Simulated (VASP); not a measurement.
# Lattice vibrations of CsPbCl3, part 4 of 4

How does the lattice of CsPbCl3 vibrate? The start is a cell from a database of measured crystal structures.

VASP 6.6.1; PBEsol; plane waves and PAW (Pb_d, Cs_sv, Cl).

So far. Step 2 (Relax the host): The run ended after 2 ionic steps, 0.001 eV below its first step, once forces and stress met EDIFFG = -0.02. Step 3 (Tight relaxation): The run ended after 3 ionic steps, 0.000 eV below its first step, once forces and stress met EDIFFG = -0.002.

## 5. Force constants in the supercell

System of this step: CsPbCl3. It takes space group Pm-3m (No. 221, cubic). The conventional cell has a = 5.608 Å, b = 5.608 Å, c = 5.608 Å, α = 90.00°, β = 90.00°, γ = 90.00°. Nearest to Pb lie 6 Cl at 2.80 Å. Cs has 12 Cl at 3.97 Å nearest. Nearest to Cl lie 2 Pb at 2.80 Å and 4 Cs at 3.97 Å. Farther neighbours and most contacts between anions are not listed.

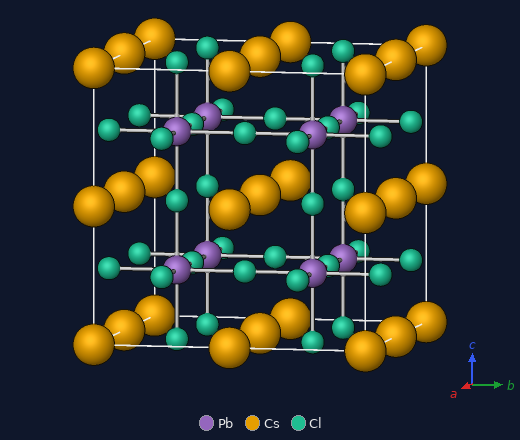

The cell of this step (lead purple, caesium orange, chlorine teal). Some periodic images of atoms are drawn too.

Each independent atom is moved by 0.015 Å both ways; the forces give the force constants out to half the supercell.

The input, INCAR:

```
SYSTEM = CsPbCl3
PREC = Accurate
ENCUT = 350
EDIFF = 1E-07
NELM = 120
ISMEAR = 0
SIGMA = 0.05
LREAL = Auto
ALGO = Fast
GGA = PS
NBANDS = 204
LWAVE = .FALSE.
LCHARG = .FALSE.
KPAR = 4
LASPH = .TRUE.
IBRION = 6
NSW = 1
NFREE = 2
POTIM = 0.015
ISIF = 0
ADDGRID = .TRUE.
```

The input, POSCAR:

```
CsPbCl3
1.0
   11.2162775808      0.0000000000      0.0000000000
    0.0000000000     11.2162775808      0.0000000000
    0.0000000000      0.0000000000     11.2162775808
Pb Cs Cl
8 8 24
Direct
    0.2500000000      0.2500000000      0.2500000000
    0.2500000000      0.2500000000      0.7500000000
    0.2500000000      0.7500000000      0.2500000000
    0.2500000000      0.7500000000      0.7500000000
    0.7500000000      0.2500000000      0.2500000000
    0.7500000000      0.2500000000      0.7500000000
    0.7500000000      0.7500000000      0.2500000000
    0.7500000000      0.7500000000      0.7500000000
    0.0000000000      0.0000000000      0.0000000000
    0.0000000000      0.0000000000      0.5000000000
    0.0000000000      0.5000000000      0.0000000000
    0.0000000000      0.5000000000      0.5000000000
    0.5000000000      0.0000000000      0.0000000000
    0.5000000000      0.0000000000      0.5000000000
    0.5000000000      0.5000000000      0.0000000000
    0.5000000000      0.5000000000      0.5000000000
    0.2500000000      0.0000000000      0.2500000000
    0.2500000000      0.0000000000      0.7500000000
    0.2500000000      0.5000000000      0.2500000000
    0.2500000000      0.5000000000      0.7500000000
    0.7500000000      0.0000000000      0.2500000000
    0.7500000000      0.0000000000      0.7500000000
    0.7500000000      0.5000000000      0.2500000000
    0.7500000000      0.5000000000      0.7500000000
    0.0000000000      0.2500000000      0.2500000000
    0.0000000000      0.2500000000      0.7500000000
    0.0000000000      0.7500000000      0.2500000000
    0.0000000000      0.7500000000      0.7500000000
    0.5000000000      0.2500000000      0.2500000000
    0.5000000000      0.2500000000      0.7500000000
    0.5000000000      0.7500000000      0.2500000000
    0.5000000000      0.7500000000      0.7500000000
    0.2500000000      0.2500000000      0.0000000000
    0.2500000000      0.2500000000      0.5000000000
    0.2500000000      0.7500000000      0.0000000000
    0.2500000000      0.7500000000      0.5000000000
    0.7500000000      0.2500000000      0.0000000000
    0.7500000000      0.2500000000      0.5000000000
    0.7500000000      0.7500000000      0.0000000000
    0.7500000000      0.7500000000      0.5000000000
```

The input, KPOINTS:

```
Automatic mesh
0
Gamma
2 2 2
0 0 0
```

The projector-augmented-wave data sets are Pb_d, Cs_sv and Cl (PBE family, release 64).

On the command line:

```sh
$ mpirun -np 4 vasp_std
```

Log:

```text
[banner, memory and clock lines left out]
running    4 mpi-ranks, on    1 nodes
 distrk:  each k-point on    1 cores,    4 groups
 distr:  one band on    1 cores,    1 groups

 POSCAR found type information on POSCAR PbCsCl
 POSCAR found :  3 types and      40 ions
 [... a notice as in an earlier step ...]

 LDA part: xc-table for (Slater+PW92), standard interpolation
 POSCAR, INCAR and KPOINTS ok, starting setup
 FFT: planning ... GRIDC
 FFT: planning ... GRID_SOFT
 FFT: planning ... GRID
 WAVECAR not read
 entering main loop
       N       E                     dE             d eps       ncg     rms          rms(c)
DAV:   1     0.301157207451E+04    0.30116E+04   -0.12466E+05  1640   0.117E+03
DAV:   2     0.313046520717E+03   -0.26985E+04   -0.26208E+04  1976   0.328E+02
DAV:   3    -0.135841549671E+03   -0.44889E+03   -0.44549E+03  2208   0.159E+02
DAV:   4    -0.151860581044E+03   -0.16019E+02   -0.15960E+02  2048   0.383E+01
DAV:   5    -0.152560040050E+03   -0.69946E+00   -0.69889E+00  2128   0.639E+00    0.149E+01
RMM:   6    -0.147055172053E+03    0.55049E+01   -0.11286E+01  1718   0.519E+00    0.868E+00
RMM:   7    -0.146940414904E+03    0.11476E+00   -0.10092E+01  1853   0.435E+00    0.491E+00
RMM:   8    -0.147153825318E+03   -0.21341E+00   -0.25690E+00  1865   0.396E+00    0.271E+00
RMM:   9    -0.146891265557E+03    0.26256E+00   -0.51885E-01  2030   0.212E+00    0.713E-01
RMM:  10    -0.146907168316E+03   -0.15903E-01   -0.22993E-01  2024   0.832E-01    0.334E-01
RMM:  11    -0.146910410812E+03   -0.32425E-02   -0.29365E-02  2082   0.376E-01    0.362E-01
RMM:  12    -0.146909798898E+03    0.61191E-03   -0.49710E-03  1984   0.149E-01    0.181E-01
RMM:  13    -0.146909625905E+03    0.17299E-03   -0.10888E-03  2213   0.671E-02    0.130E-01
RMM:  14    -0.146909854403E+03   -0.22850E-03   -0.33597E-04  2053   0.347E-02    0.161E-01
RMM:  15    -0.146909368545E+03    0.48586E-03   -0.19753E-03  2209   0.776E-02    0.213E-02
RMM:  16    -0.146909381768E+03   -0.13223E-04   -0.14455E-04  1956   0.213E-02    0.911E-03
RMM:  17    -0.146909383637E+03   -0.18688E-05   -0.19715E-05  2201   0.875E-03    0.695E-03
RMM:  18    -0.146909384354E+03   -0.71701E-06   -0.36508E-06  1582   0.395E-03    0.796E-03
RMM:  19    -0.146909385870E+03   -0.15160E-05   -0.42229E-06  1673   0.495E-03    0.987E-03
RMM:  20    -0.146909387397E+03   -0.15265E-05   -0.36297E-06  1965   0.428E-03    0.971E-03
RMM:  21    -0.146909384748E+03    0.26485E-05   -0.17349E-06  1468   0.253E-03    0.464E-03
RMM:  22    -0.146909384364E+03    0.38424E-06   -0.70828E-07  1448   0.157E-03    0.249E-03
RMM:  23    -0.146909384382E+03   -0.17844E-07   -0.81921E-08   931   0.978E-04
   1 F= -.14690938E+03 E0= -.14690938E+03  d E =-.445905E-17
 Found     4 degrees of freedom:
 Finite differences POTIM= 0.01500 DOF=   4
 bond charge predicted
       N       E                     dE             d eps       ncg     rms          rms(c)
DAV:   1    -0.146905712228E+03    0.36721E-02   -0.16154E+00  2812   0.165E+00    0.137E-01
RMM:   2    -0.146907612087E+03   -0.18999E-02   -0.22042E-02  2566   0.266E-01    0.860E-02
RMM:   3    -0.146908764506E+03   -0.11524E-02   -0.12468E-02  3398   0.128E-01    0.546E-02
RMM:   4    -0.146908823385E+03   -0.58879E-04   -0.79501E-04  2940   0.329E-02    0.355E-02
RMM:   5    -0.146908823397E+03   -0.11838E-07   -0.13703E-04  2587   0.203E-02    0.818E-03
RMM:   6    -0.146908825129E+03   -0.17320E-05   -0.32825E-05  3144   0.911E-03    0.560E-03
RMM:   7    -0.146908825463E+03   -0.33405E-06   -0.55112E-06  2643   0.409E-03    0.267E-03
RMM:   8    -0.146908825457E+03    0.63956E-08   -0.97302E-07  2045   0.235E-03
   2 F= -.14690883E+03 E0= -.14690883E+03  d E =-.271633E-15
[...]
3 F= -.14690883E+03 E0= -.14690883E+03  d E =-.505354E-13
[...]
4 F= -.14690937E+03 E0= -.14690937E+03  d E =-.320367E-11
[...]
5 F= -.14690937E+03 E0= -.14690937E+03  d E =-.284758E-18
[...]
6 F= -.14690935E+03 E0= -.14690935E+03  d E =-.321694E-16
[...]
7 F= -.14690935E+03 E0= -.14690935E+03  d E =-.264999E-15
[...]
8 F= -.14690881E+03 E0= -.14690881E+03  d E =-.172169E-14
 Finite differences progress:
  Degree of freedom:   4/  4
  Displacement:        1/  2
  Total:               7/  8
 bond charge predicted
       N       E                     dE             d eps       ncg     rms          rms(c)
DAV:   1    -0.146903793419E+03    0.50169E-02   -0.15166E+00  2544   0.131E+00    0.530E-01
RMM:   2    -0.146908224922E+03   -0.44315E-02   -0.47602E-02  2565   0.372E-01    0.979E-02
RMM:   3    -0.146908870299E+03   -0.64538E-03   -0.10315E-02  3214   0.186E-01    0.113E-01
RMM:   4    -0.146908838973E+03    0.31326E-04   -0.10513E-03  2873   0.513E-02    0.483E-02
RMM:   5    -0.146908830586E+03    0.83867E-05   -0.58989E-04  2717   0.307E-02    0.436E-02
RMM:   6    -0.146908812981E+03    0.17605E-04   -0.56178E-05  2550   0.166E-02    0.170E-02
RMM:   7    -0.146908818490E+03   -0.55094E-05   -0.12786E-04  2864   0.133E-02    0.196E-02
RMM:   8    -0.146908809946E+03    0.85443E-05   -0.22554E-05  2505   0.765E-03    0.360E-03
RMM:   9    -0.146908809982E+03   -0.35940E-07   -0.68689E-06  2404   0.390E-03    0.254E-03
RMM:  10    -0.146908810059E+03   -0.77631E-07   -0.13629E-06  2254   0.241E-03    0.268E-03
RMM:  11    -0.146908810057E+03    0.27248E-08   -0.25018E-07  1618   0.128E-03
   9 F= -.14690881E+03 E0= -.14690881E+03  d E =-.351240E-14
 Finite differences progress:
  Degree of freedom:   4/  4
  Displacement:        2/  2
  Total:               8/  8
```

Elapsed: 47 min, on 4 MPI ranks of AMD EPYC 7R43, shared host; peak memory 8.5 GiB; 3.1 h of CPU time.

Parts of OUTCAR (step 5):

```text
   k-points           NKPTS =      4   k-points in BZ     NKDIM =      4   number of bands    NBANDS=    204

   ENCUT  =  350.0 eV  25.72 Ry    5.07 a.u.  17.11 17.11 17.11*2*pi/ulx,y,z

   NELECT =     352.0000    total number of electrons

 E-fermi :   1.9567

 k-point     1 :       0.0000    0.0000    0.0000
  band No.  band energies     occupation
    ...
    172       0.0124      2.00000
    173       0.8728      2.00000
    174       0.8776      2.00000
    175       0.8825      2.00000
    176       1.6938      2.00000
    177       3.5025      0.00000
    178       3.5025      0.00000
    179       3.5025      0.00000
    180       4.1022      0.00000
    181       4.1022      0.00000
    ...

 POSITION                                       TOTAL-FORCE (eV/Angst)
 -----------------------------------------------------------------------------------
      2.80407      2.80407      2.80407        -0.000000     -0.012799      0.000000
      2.80407      2.80407      8.41221         0.000000      0.000036      0.000000
      2.80407      8.41221      2.80407         0.000000     -0.015367      0.000000
      2.80407      8.41221      8.41221        -0.000000      0.000011      0.000000
      8.41221      2.80407      2.80407         0.000000      0.000036      0.000000
      8.41221      2.80407      8.41221        -0.000000      0.000016      0.000000
      8.41221      8.41221      2.80407        -0.000000      0.000011      0.000000
      8.41221      8.41221      8.41221         0.000000     -0.000002      0.000000
      0.00000      0.00000      0.00000        -0.000025     -0.001882     -0.000025
      0.00000      0.00000      5.60814        -0.000025     -0.001882      0.000025
      0.00000      5.60814      0.00000         0.000007      0.001514      0.000007
      0.00000      5.60814      5.60814         0.000007      0.001514     -0.000007
      5.60814      0.00000      0.00000         0.000025     -0.001882     -0.000025
      5.60814      0.00000      5.60814         0.000025     -0.001882      0.000025
      5.60814      5.60814      0.00000        -0.000007      0.001514      0.000007
      5.60814      5.60814      5.60814        -0.000007      0.001514     -0.000007
      2.80407     -0.01500      2.80407        -0.000000      0.073890      0.000000
      2.80407      0.00000      8.41221        -0.000000      0.001446      0.000000
      2.80407      5.60814      2.80407        -0.000000     -0.042461      0.000000
      2.80407      5.60814      8.41221        -0.000000     -0.001497      0.000000
      8.41221      0.00000      2.80407        -0.000000      0.001446      0.000000
      8.41221      0.00000      8.41221        -0.000000      0.000471      0.000000
      8.41221      5.60814      2.80407        -0.000000     -0.001497      0.000000
      8.41221      5.60814      8.41221         0.000000     -0.000481      0.000000
[...]
-----------------------------------------------------------------------------------
    total drift:                                0.000004     -0.000464     -0.000002

  FREE ENERGIE OF THE ION-ELECTRON SYSTEM (eV)
  ---------------------------------------------------
  free  energy   TOTEN  =      -146.9088100566 eV

  energy  without entropy=     -146.9088100566  energy(sigma->0) =     -146.90881006

 Eigenvectors and eigenvalues of the dynamical matrix
 ----------------------------------------------------

   1 f  =    8.012851 THz    50.346226 2PiTHz  267.279931 cm-1    33.138473 meV
             X         Y         Z           dx          dy          dz
      2.804069  2.804069  2.804069    -0.000000    0.000000   -0.000000
      2.804069  2.804069  8.412208    -0.000000    0.000000    0.000000
      2.804069  8.412208  2.804069     0.000000   -0.000000    0.000000
      2.804069  8.412208  8.412208    -0.000000    0.000000    0.000000
      8.412208  2.804069  2.804069     0.000000   -0.000000    0.000000
[...]
X         Y         Z           dx          dy          dz
      2.804069  2.804069  2.804069     0.000000    0.000000   -0.000000
      2.804069  2.804069  8.412208     0.000000    0.000000    0.000000
      2.804069  8.412208  2.804069    -0.000000   -0.000000   -0.000000
      2.804069  8.412208  8.412208     0.000000    0.000000   -0.000000
      8.412208  2.804069  2.804069     0.000000    0.000000    0.000000
      8.412208  2.804069  8.412208     0.000000    0.000000    0.000000
      8.412208  8.412208  2.804069     0.000000   -0.000000    0.000000
      8.412208  8.412208  8.412208     0.000000   -0.000000    0.000000
      0.000000  0.000000  0.000000     0.000000    0.000000   -0.000000
      0.000000  0.000000  5.608139     0.000000   -0.000000   -0.000000
      0.000000  5.608139  0.000000     0.000000    0.000000   -0.000000
      0.000000  5.608139  5.608139     0.000000   -0.000000   -0.000000
      5.608139  0.000000  0.000000    -0.000000   -0.000000   -0.000000
      5.608139  0.000000  5.608139    -0.000000   -0.000000   -0.000000
      5.608139  5.608139  0.000000    -0.000000    0.000000    0.000000
      5.608139  5.608139  5.608139    -0.000000    0.000000   -0.000000
      2.804069  0.000000  2.804069     0.000000   -0.280090   -0.000000
      2.804069  0.000000  8.412208    -0.000000   -0.209981    0.000000
      2.804069  5.608139  2.804069     0.000000    0.280090    0.000000
      2.804069  5.608139  8.412208    -0.000000    0.209981   -0.000000
      8.412208  0.000000  2.804069    -0.000000    0.209981    0.000000
      8.412208  0.000000  8.412208     0.000000    0.280090    0.000000
      8.412208  5.608139  2.804069    -0.000000   -0.209981   -0.000000
      8.412208  5.608139  8.412208     0.000000   -0.280090    0.000000
[...]
8.412208  8.412208  0.000000    -0.000000    0.000000   -0.000000
      8.412208  8.412208  5.608139    -0.000000   -0.000000   -0.000000

   3 f  =    7.824651 THz    49.163733 2PiTHz  261.002265 cm-1    32.360142 meV
             X         Y         Z           dx          dy          dz
      2.804069  2.804069  2.804069    -0.000000    0.000000   -0.000000
      2.804069  2.804069  8.412208    -0.000000   -0.000000    0.000000
      2.804069  8.412208  2.804069     0.000000    0.000000   -0.000000
      2.804069  8.412208  8.412208    -0.000000   -0.000000   -0.000000
      8.412208  2.804069  2.804069     0.000000    0.000000   -0.000000
      8.412208  2.804069  8.412208    -0.000000    0.000000   -0.000000
      8.412208  8.412208  2.804069     0.000000    0.000000    0.000000
      8.412208  8.412208  8.412208    -0.000000   -0.000000    0.000000
      0.000000  0.000000  0.000000     0.000000    0.000000    0.000000
      0.000000  0.000000  5.608139     0.000000    0.000000    0.000000
      0.000000  5.608139  0.000000     0.000000   -0.000000    0.000000
      0.000000  5.608139  5.608139     0.000000   -0.000000    0.000000
      5.608139  0.000000  0.000000    -0.000000    0.000000    0.000000
      5.608139  0.000000  5.608139    -0.000000    0.000000    0.000000
      5.608139  5.608139  0.000000    -0.000000   -0.000000    0.000000
      5.608139  5.608139  5.608139    -0.000000   -0.000000    0.000000
      2.804069  0.000000  2.804069     0.000000    0.153543    0.000000
      2.804069  0.000000  8.412208    -0.000000   -0.251066    0.000000
      2.804069  5.608139  2.804069     0.000000   -0.153543    0.000000
      2.804069  5.608139  8.412208    -0.000000    0.251066    0.000000
      8.412208  0.000000  2.804069    -0.000000    0.251066   -0.000000
      8.412208  0.000000  8.412208    -0.000000   -0.153543   -0.000000
      8.412208  5.608139  2.804069    -0.000000   -0.251066   -0.000000
      8.412208  5.608139  8.412208    -0.000000    0.153543   -0.000000
[...]
8.412208  8.412208  0.000000     0.119856   -0.219395    0.000000
      8.412208  8.412208  5.608139    -0.119856    0.219395    0.000000

 ELASTIC MODULI CONTR FROM IONIC RELAXATION (kBar)
 Direction    XX          YY          ZZ          XY          YZ          ZX
 --------------------------------------------------------------------------------
 XX           0.0000      0.0000      0.0000      0.0000      0.0000      0.0000
 YY           0.0000      0.0000      0.0000      0.0000      0.0000      0.0000
 ZZ           0.0000      0.0000      0.0000      0.0000      0.0000      0.0000
 XY           0.0000      0.0000      0.0000      0.0000      0.0000      0.0000
 YZ           0.0000      0.0000      0.0000      0.0000      0.0000      0.0000
 ZX           0.0000      0.0000      0.0000      0.0000      0.0000      0.0000
 --------------------------------------------------------------------------------

[... 1 part as in an earlier step ...]

[... 13 further parts left out ...]
```

The last energy, forces, stress and levels in OUTCAR belong to the last displaced cell, not to the cell of POSCAR.

Numbers from this step:

```
electrons          : 352
lowest frequency   : -48.10 cm⁻¹
highest frequency  : 267.3 cm⁻¹
dynamically stable : no
```

With the long-range dipole term. Phonon branches along the path, in cm⁻¹:

| point | branch 1 | branch 2 | branch 3 | branch 4 | branch 12 | branch 13 | branch 14 | branch 15 |
| --- | --- | --- | --- | --- | --- | --- | --- | --- |
| Γ | -30 | -30 | -9 | -9 | 48 | 136 | 136 | 231 |
| X | -18 | -18 | -10 | -10 | 109 | 136 | 136 | 252 |
| M | -47 | -29 | -29 | -8 | 103 | 136 | 223 | 261 |
| Γ | -30 | -30 | -9 | -9 | 48 | 136 | 136 | 231 |
| R | -48 | -48 | -48 | -18 | 100 | 223 | 223 | 267 |
| X | -18 | -18 | -10 | -10 | 109 | 136 | 136 | 252 |
| jump to M | -47 | -29 | -29 | -8 | 103 | 136 | 223 | 261 |
| R | -48 | -48 | -48 | -18 | 100 | 223 | 223 | 267 |

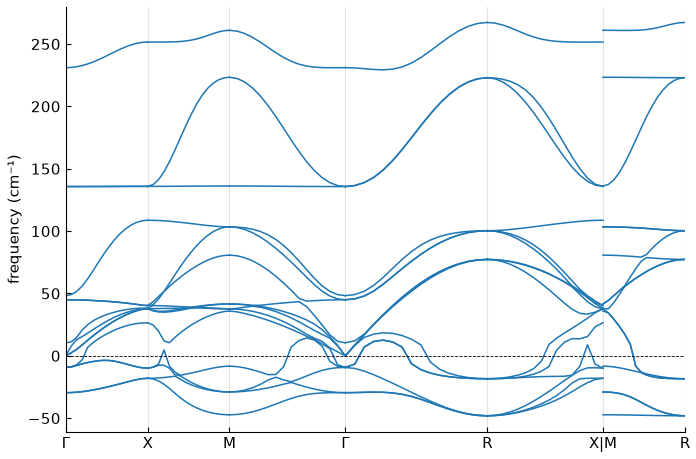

Phonon branches along the path.

The phonon density of states has structure finer than the step of the table below, so its rows give means over 25 cm⁻¹, whole bins alone (the curve runs from -74.2 to 293 cm⁻¹). Peaks (cm⁻¹: height): -26.2: 0.130, -15.5: 0.140, 17.8: 0.0931, 44.5: 0.128, 56.5: 0.120, 72.5: 0.110, 100.5: 0.0877.

Table of phonon density of states by frequency; means over each step:

| frequency (cm⁻¹) | phonon density of states (states/cm⁻¹/cell) |
| --- | --- |
| -50 | 0.0281 |
| -25 | 0.113 |
| 0 | 0.0454 |
| 25 | 0.0802 |
| 50 | 0.0993 |
| 75 | 0.0632 |
| 100 | 0.0504 |
| 125 | 0.00881 |
| 150 | 0.0298 |
| 175 | 0.0167 |
| 200 | 0.0160 |
| 225 | 0.0148 |
| 250 | 0.0327 |
| 275 | 0.00123 |

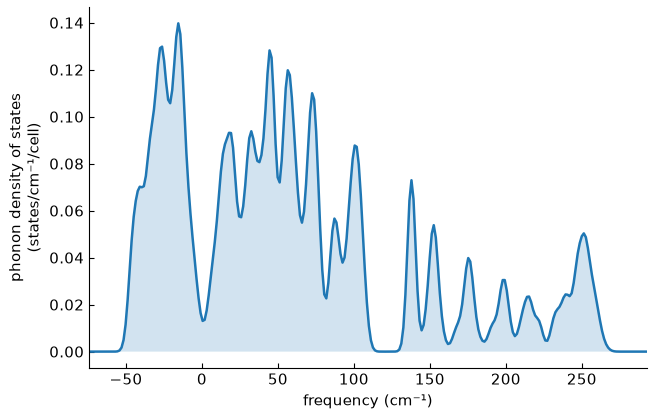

Phonon density of states, plotted against frequency.

## 6. Summary of results

```json
{
 "highest frequency": "267 cm⁻¹",
 "lowest frequency": "-48.1 cm⁻¹"
}
```

In words: The spectrum reaches 267 cm⁻¹, and its lowest point lies at -48 cm⁻¹. Imaginary modes (printed as negative) make the structure unstable in the harmonic picture at these settings. Where their wave vectors fit the supercell they are computed directly; elsewhere they may come from the interpolation. Frequencies between the wave vectors that fit the supercell are interpolated.

[Lines on the potential files, build, host, timing and source positions are cut from VASP's logs without a mark.]

[Logs are printed without paths, hosts, clocks, repeated set-up lines and the standing remarks that a program may print on its own settings, such as how far it seeks lower states.]

[Hosts, paths, dates, database ids (printed as entryN), source tags and the programs' standing remarks are cut or masked in the printed files.]

[Runs that stopped without an error message from VASP are left out.]
